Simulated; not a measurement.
**Br: 7 runs along one coordinate**

System: Br (I4/mmm, 1 atom in the cell).
Method: Kohn-Sham DFT of a periodic cell, PBE, all-electron LAPW, scalar-relativistic, no spin polarisation.

The 7 runs differ only in the geometry, by an even scaling of the cell at fixed fractional positions. The structure derives from a Materials Project entry.

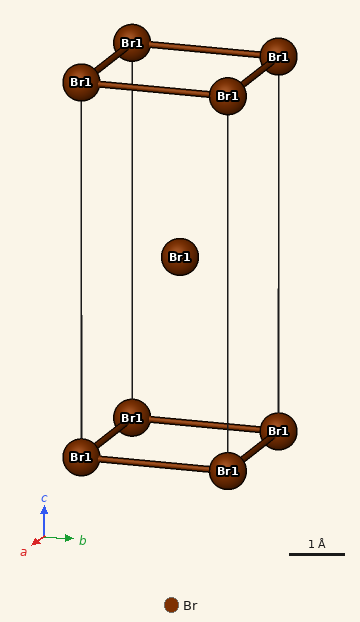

Figure 1. The structure of run 4 (ball-and-stick view of the cell 2 times as large as that of the calculation, set on its symmetry axes, seen slightly off an axis; atoms are numbered from 1 in the order of the input).

## Input of run 4
```yaml
crystal:
  lattice:
    - [-1.423491705, 1.423491705, 3.57751737]
    - [1.423491705, -1.423491705, 3.57751737]
    - [1.423491705, 1.423491705, -3.57751737]
  atoms:
    - { symbol: Br, position: [0.0, 0.0, 0.0] }
kpoints:
  mp_grid: { grid: [13, 13, 13] }
scf:
  occupations: { method: fermi_dirac, width: 0.05 }
hamiltonian:
  xc: pbe
  pseudopotentials: { kind: all_electron, lapw: { basis_error: 0.0005 } }
output:
  forces: true
  stress: true
  eigenvalues: true
```

Command:
```bash
dft run input.yaml --threads 1 --pin off --max-ram 2560MiB --backend cpu --events-out ev --progress --plain --runs-dir out
```

Lattice vectors (Å) and fractional positions of run 4:
```
  -1.423492    1.423492    3.577517
   1.423492   -1.423492    3.577517
   1.423492    1.423492   -3.577517
Br  0.000000  0.000000  0.000000
```

Run 2 differs from it as follows:
```diff
-    - [-1.423491705, 1.423491705, 3.57751737]
-    - [1.423491705, -1.423491705, 3.57751737]
-    - [1.423491705, 1.423491705, -3.57751737]
+    - [-1.4042529722, 1.4042529722, 3.5291666136]
+    - [1.4042529722, -1.4042529722, 3.5291666136]
+    - [1.4042529722, 1.4042529722, -3.5291666136]
```

## Results, with one run withheld

| run | volume per atom (Å³) | free energy per atom, from the lowest run given (meV) | pressure (GPa) |
| --- | --- | --- | --- |
| 1 | 27.257 | 34.76 | 4.23 |
| 2 | 27.837 | ? | ? |
| 3 | 28.417 | 11.62 | 2.25 |
| 4 | 28.997 | 5.02 | 1.42 |
| 5 | 29.577 | 1.25 | 0.68 |
| 6 | 30.157 | 0.00 | 0.03 |
| 7 | 30.737 | 0.98 | −0.55 |

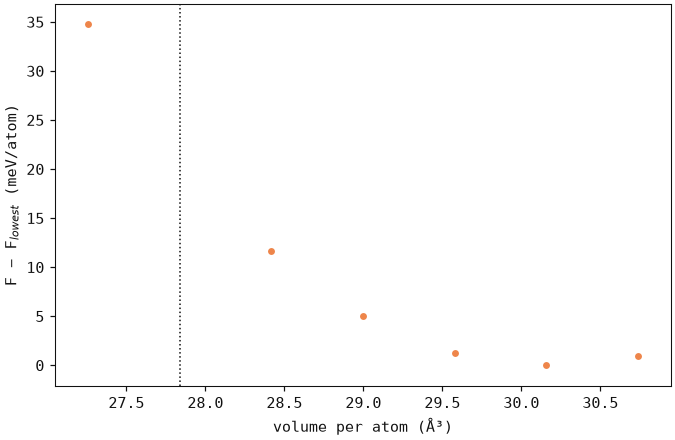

Figure 2. Free energy per atom of the runs given; the dotted line marks run 2.

What should run 2 give?

A cubic polynomial in V^(−2/3) (the Birch–Murnaghan form), fitted to the 6 runs given, misses them by under 0.01 meV per atom. With x = V^(−2/3) − 0.10557 Å⁻², it reads F = 3.7397 + 3127 x + 6.6107e+05 x² + 3.3922e+06 x³ (meV per atom). At run 2 it gives 21.40 meV per atom, and the run itself gives 21.40. The slope of the fit gives a pressure −dF/dV of 3.18 GPa there, and the run prints 3.18 GPa. The fit has its minimum at 30.181 Å³ per atom, where V d²F/dV² gives 32 GPa. Cell shape and fractional positions are held, so this is the stiffness under even scaling; the relaxed bulk modulus wasn't computed and can be far lower in a crystal of layers, chains or molecules like this one.

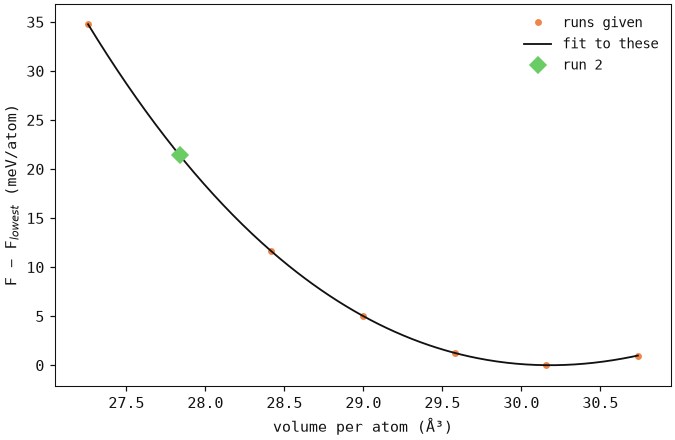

Figure 3. The fit and the withheld run.

## Output, shortened to warnings, some set-up lines, iterations and results (run 2)
```
Basis set: ecut = 210.42748610489537 eV, 205 PW (Γ), FFT grids on a1+a3, a2+a3, a3, exchange–correlation at level 2
Symmetry: 16 space group operations
k-points: 196 of 2197
Initial density: superposition of atomic densities (chi_scale 0.1, normalization cell)
[...]
SCF iter   1: F=—  HF=-70924.979451 eV  |F-HF|=—  |Δ(HF+E_count)|=         —  Δρ=1.16e-2  dr2=4.50e-2  ethr=1.81e-4  ⟨swp⟩=3.0  Hψ=21345  notcnv=0
SCF iter   2: F=—  HF=-70924.940775 eV  |F-HF|=—  |Δ(HF+E_count)|=   3.87e-2  Δρ=3.38e-3  dr2=3.77e-3  ethr=1.51e-5  ⟨swp⟩=2.0  Hψ=17439  notcnv=0
SCF iter   3: F=—  HF=-70924.939150 eV  |F-HF|=—  |Δ(HF+E_count)|=         —  Δρ=2.70e-4  dr2=1.18e-5  ethr=1.51e-5  ⟨swp⟩=3.0  Hψ=10205  notcnv=0
SCF iter   4: F=—  HF=-70924.939138 eV  |F-HF|=—  |Δ(HF+E_count)|=   1.23e-5  Δρ=4.68e-5  dr2=4.14e-7  ethr=4.71e-8  ⟨swp⟩=3.0  Hψ=9632  notcnv=0
SCF iter   5: F=—  HF=-70924.939137 eV  |F-HF|=—  |Δ(HF+E_count)|=   1.01e-6  Δρ=7.48e-6  dr2=1.19e-8  ethr=1.66e-9  ⟨swp⟩=3.0  Hψ=9587  notcnv=0
SCF iter   6: F=-70924.939135 eV  HF=-70924.939135 eV  |F-HF|=6.67e-8  |Δ(HF+E_count)|=   1.02e-6  Δρ=3.03e-6  dr2=7.21e-10  ethr=4.77e-11  ⟨swp⟩=3.0  Hψ=9654  notcnv=0
SCF 1 converged in 6 iterations: F = -70924.939135 eV  dr2 = 7.21e-10
SCF converged after 6 iterations
Free energy (F): -70924.939135 eV
Harris-Foulkes:  -70924.939135 eV  (|F-HF|=6.67e-8)
Internal energy: -70924.934622 eV  (E = F + TS)
E sigma→0 (E₀):  -70924.936879 eV
Entropy (-TS):   -0.004513 eV (-4.513 meV/atom)
Fermi energy:    6.514855 eV
--- Per-component energies (eV) ---
  E_band       = -1966.757660
  E_kinetic    = 72708.619896
  E_xc         = -2510.502217
  E_electrostatic = -141123.052301  (all electrons and nuclei)
  E_smearing   = -0.004513  (= −TS)
  E_closure    = 0.000000  (closes the sum)
  E_atoms      = -70923.527919  (free atoms, spherical and without spin; not in F)
  Σ components = -70924.939135   (vs F -70924.939135, Δ=0.00e0)
  Basis errors (estimates in eV, not in F): energy 2.7e-4 per atom: plane waves 2.5e-4 (1.3e-4 summed), levels above the bands 1.2e-115, relativity 1.9e-8, radial functions 2.1e-5, core shells 2.2e-9; eigenvalues (radial functions only) 2.6e-5; not estimated: angular momenta, meshes, grids; target …
--- Forces (eV/Å), atoms counted from 1 ---
  atom   1  Br     0.00000000     0.00000000     0.00000000
  max |Σ_I F_I| component: 7.89e-31 eV/Å
--- Stress (GPa, compression-positive) ---
        3.742288       0.000000       0.000000
        0.000000       3.742288       0.000000
        0.000000       0.000000       2.053270
  P = ⅓ Tr σ = 3.1793 GPa (31.793 kbar)
```

Notes: The cell holds an odd number of electrons but the run has no spin polarisation, so it comes out as a metal.

Run times: 7 timed runs behind this (PBE single point) needed 14 to 20 s of wall time each (median 17 s), on one thread of Intel Xeon Platinum 8375C (Ice Lake). The hosts were shared, and the program was a development build.
